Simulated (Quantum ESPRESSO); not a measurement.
# Collinear magnetic orders of NaFeAs with Quantum ESPRESSO

Aim: find out which collinear order of NaFeAs costs least.

Calculated with Quantum ESPRESSO 7.5; PBE; plane waves with GBRV 1.5 PBE potentials, no spin-orbit coupling.

## Step 1: Starting point

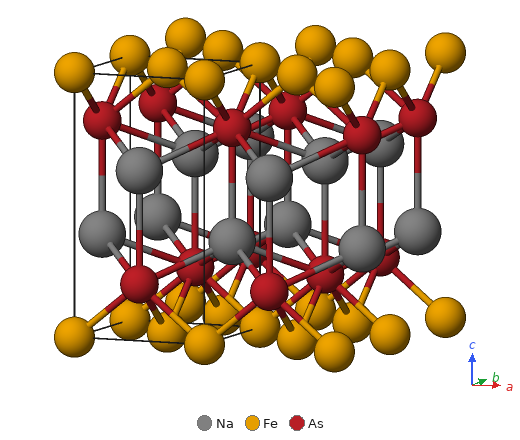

The cell as given, slightly off an axis (sodium grey, iron orange, arsenic red). 2×2×1 cells are drawn. Some periodic images of atoms are drawn too.

The cell comes from Materials Project 2023-11-01, a database of computed structures, and need not be the stable phase.

## Step 2: Run 1, typed as ferro ++

The signs are those of the starting moments on the seeded atoms, the atoms that are given a moment.

pw.in

```
&CONTROL
  calculation = 'scf'
  prefix = 'pwscf'
  outdir = './tmp'
  pseudo_dir = './pseudo'
  disk_io = 'nowf'
  tprnfor = .true.
  tstress = .true.
/
&SYSTEM
  ibrav = 0
  celldm(1) = 8
  nat = 6
  ntyp = 3
  ecutwfc = 40
  ecutrho = 280
  nbnd = 43
  occupations = 'smearing'
  smearing = 'fd'
  degauss = 0.00734986
  nspin = 2
  starting_magnetization(1) = 0
  starting_magnetization(2) = 0.175
  starting_magnetization(3) = 0
/
&ELECTRONS
  conv_thr = 1.2d-08
  electron_maxstep = 150
  mixing_beta = 0.3
/
ATOMIC_SPECIES
Na     22.9898 na_pbe_v1.5.uspp.F.UPF
Fe     55.8450 fe_pbe_v1.5.uspp.F.UPF
As     74.9216 as_pbe_v1.uspp.F.UPF
CELL_PARAMETERS alat
   0.9157536549487    0.0000000000000    0.0000000000000
   0.0000000000000    0.9157536549487    0.0000000000000
   0.0000000000000    0.0000000000000    1.7296111017104
ATOMIC_POSITIONS crystal
Na      0.0000000000    0.5000000000    0.3571843000
Na      0.5000000000    0.0000000000    0.6428157000
Fe      0.0000000000    0.0000000000    0.0000000000
Fe      0.5000000000    0.5000000000    0.0000000000
As      0.5000000000    0.0000000000    0.2137191700
As      0.0000000000    0.5000000000    0.7862808300
K_POINTS automatic
10 10 6 0 0 0
```

Command:

```sh
OMP_NUM_THREADS=1 mpirun -n 4 pw.x -nk 4 -in pw.in > pw.out
```

What it wrote:

```text
Program PWSCF v.7.5 starts

     Message from routine setup:
     using ibrav=0 with symmetry is DISCOURAGED, use correct ibrav instead

     K-points division:     npool     =       4
     Subspace diagonalization in iterative solution of the eigenvalue problem:

     G-vector sticks info
     --------------------
     sticks:   dense  smooth     PW     G-vecs:    dense   smooth      PW
     Sum        1201     673    213                58881    25375    4251

     Using Slab Decomposition

     bravais-lattice index     =            0
     lattice parameter (alat)  =       8.0000  a.u.
     unit-cell volume          =     742.6356 (a.u.)^3
     number of atoms/cell      =            6
     number of atomic types    =            3
     number of electrons       =        60.00
     number of Kohn-Sham states=           43
     kinetic-energy cutoff     =      40.0000  Ry
     charge density cutoff     =     280.0000  Ry
     scf convergence threshold =      1.2E-08
     mixing beta               =       0.3000
     number of iterations used =            8  plain     mixing
     Exchange-correlation= SLA  PW   PBE  PBE
                           (   1   4   3   4   0   0   0)

     celldm(1)=   8.000000  celldm(2)=   0.000000  celldm(3)=   0.000000
     celldm(4)=   0.000000  celldm(5)=   0.000000  celldm(6)=   0.000000

     crystal axes: (cart. coord. in units of alat)
               a(1) = (   0.915754   0.000000   0.000000 )
               a(2) = (   0.000000   0.915754   0.000000 )
               a(3) = (   0.000000   0.000000   1.729611 )

     reciprocal axes: (cart. coord. in units 2 pi/alat)
               b(1) = (  1.091997  0.000000  0.000000 )
               b(2) = (  0.000000  1.091997  0.000000 )
               b(3) = (  0.000000  0.000000  0.578165 )

     PseudoPot. # 1 for Na read from file:
     na_pbe_v1.5.uspp.F.UPF
     Pseudo is Ultrasoft, Zval =  9.0
     Generated by new atomic code, or converted to UPF format
     Using radial grid of  819 points,  5 beta functions with:
                l(1) =   0
                l(2) =   0
                l(3) =   1
                l(4) =   1
                l(5) =   2
     Q(r) pseudized with  8 coefficients,  rinner =    1.250   1.250   1.250
                                                       1.250   1.250

     PseudoPot. # 2 for Fe read from file:
     fe_pbe_v1.5.uspp.F.UPF
     Pseudo is Ultrasoft + core correction, Zval = 16.0
     Generated by new atomic code, or converted to UPF format
     Using radial grid of  861 points,  6 beta functions with:
                l(1) =   0
                l(2) =   0
                l(3) =   1
                l(4) =   1
                l(5) =   2
                l(6) =   2
     Q(r) pseudized with  8 coefficients,  rinner =    1.000   1.000   1.000
                                                       1.000   1.000

     PseudoPot. # 3 for As read from file:
     as_pbe_v1.uspp.F.UPF
     Pseudo is Ultrasoft + core correction, Zval =  5.0
     Generated by new atomic code, or converted to UPF format
     Using radial grid of  875 points,  6 beta functions with:
                l(1) =   0
                l(2) =   0
                l(3) =   1
                l(4) =   1
                l(5) =   2
                l(6) =   2
     Q(r) pseudized with  8 coefficients,  rinner =    1.300   1.300   1.300
                                                       1.300   1.300

     atomic species   valence    mass     pseudopotential
     Na                9.00    22.98980     Na( 1.00)
     Fe               16.00    55.84500     Fe( 1.00)
     As                5.00    74.92160     As( 1.00)

     Starting magnetic structure
     atomic species   magnetization
     Na              0.000
     Fe              0.175
     As              0.000

     16 Sym. Ops., with inversion, found ( 8 have fractional translation)

   Cartesian axes

     site n.     atom                  positions (alat units)
         1        Na     tau(   1) = (   0.0000000   0.4578768   0.6177899  )
         2        Na     tau(   2) = (   0.4578768   0.0000000   1.1118212  )
         3        Fe     tau(   3) = (   0.0000000   0.0000000   0.0000000  )
         4        Fe     tau(   4) = (   0.4578768   0.4578768   0.0000000  )
         5        As     tau(   5) = (   0.4578768   0.0000000   0.3696510  )
         6        As     tau(   6) = (   0.0000000   0.4578768   1.3599601  )

     number of k points=    84  Fermi-Dirac smearing, width (Ry)=  0.0073
                       cart. coord. in units 2pi/alat
        k(    1) = (   0.0000000   0.0000000   0.0000000), wk =   0.0016667
        k(    2) = (   0.0000000   0.0000000   0.0963608), wk =   0.0033333
        k(    3) = (   0.0000000   0.0000000   0.1927216), wk =   0.0033333
        k(    4) = (   0.0000000   0.0000000  -0.2890823), wk =   0.0016667
        k(    5) = (   0.0000000   0.1091997   0.0000000), wk =   0.0066667
        [... 79 further k-points ...]

     Dense  grid:    58881 G-vectors     FFT dimensions: (  40,  40,  75)

     Smooth grid:    25375 G-vectors     FFT dimensions: (  30,  30,  60)

     Check: negative core charge=   -0.000017
     Generating pointlists ...
     new r_m :   0.2860 (alat units)  2.2884 (a.u.) for type    1
     new r_m :   0.2427 (alat units)  1.9419 (a.u.) for type    2
     new r_m :   0.2427 (alat units)  1.9419 (a.u.) for type    3

     Initial potential from superposition of free atoms

     starting charge      57.9869, renormalised to      60.0000
     Starting wfcs are   44 randomized atomic wfcs

     Self-consistent Calculation

     iteration #  1     ecut=    40.00 Ry     beta= 0.30
     Davidson diagonalization with overlap
     ethr =  1.00E-02,  avg # of iterations =  4.9

     total energy              =    -769.92638473 Ry
     estimated scf accuracy    <       6.91158010 Ry

     total magnetization       =     1.99 Bohr mag/cell
     absolute magnetization    =     2.86 Bohr mag/cell

     iteration #  2     ecut=    40.00 Ry     beta= 0.30
     Davidson diagonalization with overlap
     ethr =  1.00E-02,  avg # of iterations =  2.7

     total energy              =    -769.13323441 Ry
     estimated scf accuracy    <      33.37978965 Ry

     total magnetization       =     1.64 Bohr mag/cell
     absolute magnetization    =     2.16 Bohr mag/cell

     iteration #  3     ecut=    40.00 Ry     beta= 0.30
     Davidson diagonalization with overlap
     ethr =  1.00E-02,  avg # of iterations =  2.0

     total energy              =    -771.95496318 Ry
     estimated scf accuracy    <       0.47941658 Ry

     total magnetization       =     3.56 Bohr mag/cell
     absolute magnetization    =     4.02 Bohr mag/cell

     [... further iterations left out ...]

     iteration # 13     ecut=    40.00 Ry     beta= 0.30
     Davidson diagonalization with overlap
     ethr =  2.35E-08,  avg # of iterations =  3.1

     total energy              =    -772.03797661 Ry
     estimated scf accuracy    <       0.00000266 Ry

     total magnetization       =     4.88 Bohr mag/cell
     absolute magnetization    =     5.33 Bohr mag/cell

     iteration # 14     ecut=    40.00 Ry     beta= 0.30
     Davidson diagonalization with overlap
     ethr =  4.44E-09,  avg # of iterations =  4.1

     total energy              =    -772.03797825 Ry
     estimated scf accuracy    <       0.00000014 Ry

     total magnetization       =     4.88 Bohr mag/cell
     absolute magnetization    =     5.33 Bohr mag/cell

     iteration # 15     ecut=    40.00 Ry     beta= 0.30
     Davidson diagonalization with overlap
     ethr =  2.39E-10,  avg # of iterations =  2.8

     total energy              =    -772.03797842 Ry
     estimated scf accuracy    <       0.00000005 Ry

     total magnetization       =     4.88 Bohr mag/cell
     absolute magnetization    =     5.33 Bohr mag/cell

     iteration # 16     ecut=    40.00 Ry     beta= 0.30
     Davidson diagonalization with overlap
     ethr =  8.39E-11,  avg # of iterations =  2.0

     Magnetic moment per site  (integrated on atomic sphere of radius R)
     atom   1 (R=0.286)  charge=  8.2774  magn=  0.0091
     atom   2 (R=0.286)  charge=  8.2774  magn=  0.0091
     atom   3 (R=0.243)  charge= 14.3471  magn=  2.4225
     atom   4 (R=0.243)  charge= 14.3471  magn=  2.4225
     atom   5 (R=0.243)  charge=  2.8168  magn= -0.0521
     atom   6 (R=0.243)  charge=  2.8168  magn= -0.0521

     End of self-consistent calculation

     Number of k-points >= 100: set verbosity='high' to print the bands.

     the Fermi energy is     8.0643 ev

!    total energy              =    -772.03797854 Ry
     estimated scf accuracy    <       0.00000001 Ry
     smearing contrib. (-TS)   =      -0.01000474 Ry
     internal energy E=F+TS    =    -772.02797379 Ry

     The total energy is F=E-TS. E is the sum of the following terms:
     one-electron contribution =    -619.80613369 Ry
     hartree contribution      =     328.29184663 Ry
     xc contribution           =    -150.42079899 Ry
     ewald contribution        =    -330.09288774 Ry

     total magnetization       =     4.88 Bohr mag/cell
     absolute magnetization    =     5.33 Bohr mag/cell

     convergence has been achieved in  16 iterations

     Forces acting on atoms (cartesian axes, Ry/au):

     atom    1 type  1   force =     0.00000000    0.00000000   -0.00031765
     atom    2 type  1   force =     0.00000000    0.00000000    0.00031765
     atom    3 type  2   force =     0.00000000    0.00000000    0.00000000
     atom    4 type  2   force =     0.00000000    0.00000000    0.00000000
     atom    5 type  3   force =     0.00000000    0.00000000   -0.01267127
     atom    6 type  3   force =     0.00000000    0.00000000    0.01267127

     Total force =     0.017926     Total SCF correction =     0.000141

     Computing stress (Cartesian axis) and pressure

          total   stress  (Ry/bohr**3)                   (kbar)     P=       -9.50
  -0.00007735   0.00000000   0.00000000          -11.38        0.00        0.00
   0.00000000  -0.00007735   0.00000000            0.00      -11.38        0.00
   0.00000000   0.00000000  -0.00003894            0.00        0.00       -5.73

=------------------------------------------------------------------------------=
   JOB DONE.
=------------------------------------------------------------------------------=
```

The job ended after 2.6 min (4 MPI ranks of Arm Neoverse V2, shared host; peak memory 0.93 GiB).

Spin moment in the atom's sphere by atom:

```csv
atom,spin moment in the atom's sphere (μB)
Na1,0.01
Na2,0.01
Fe3,2.42
Fe4,2.42
As5,-0.05
As6,-0.05
```

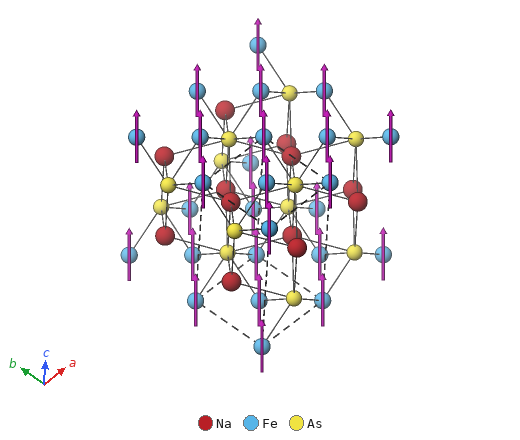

Spin moment in the atom's sphere as arrows, the longest 2.42 μB. Up and down stand for the sign. Arrows give size and sign along the axis of quantisation, drawn up and down the page. 2×2×1 cells are drawn. Some periodic images of atoms are drawn too.

Read from the output:

- smearing term TS: 0.1361 eV
- pressure: -0.9495 GPa
- magnetization: 4.884 μB
- absolute magnetization: 5.331 μB
- final state: ferromagnetic

(Part 1 of 3 ends here.)

[Logs and program files are shortened in this print: banners, set-up blocks, solver, clock and traceback lines can be left out without a mark of their own.]

[Logs are printed without paths, hosts, clocks, repeated set-up lines and the standing remarks that a program may print on its own settings, such as how far it seeks lower states.]

[Hosts, paths, dates, database ids (printed as entryN), source tags and the programs' standing remarks are cut or masked in the printed files.]

[Where a cell is said to come from a database of computed structures, the database is the Materials Project.]
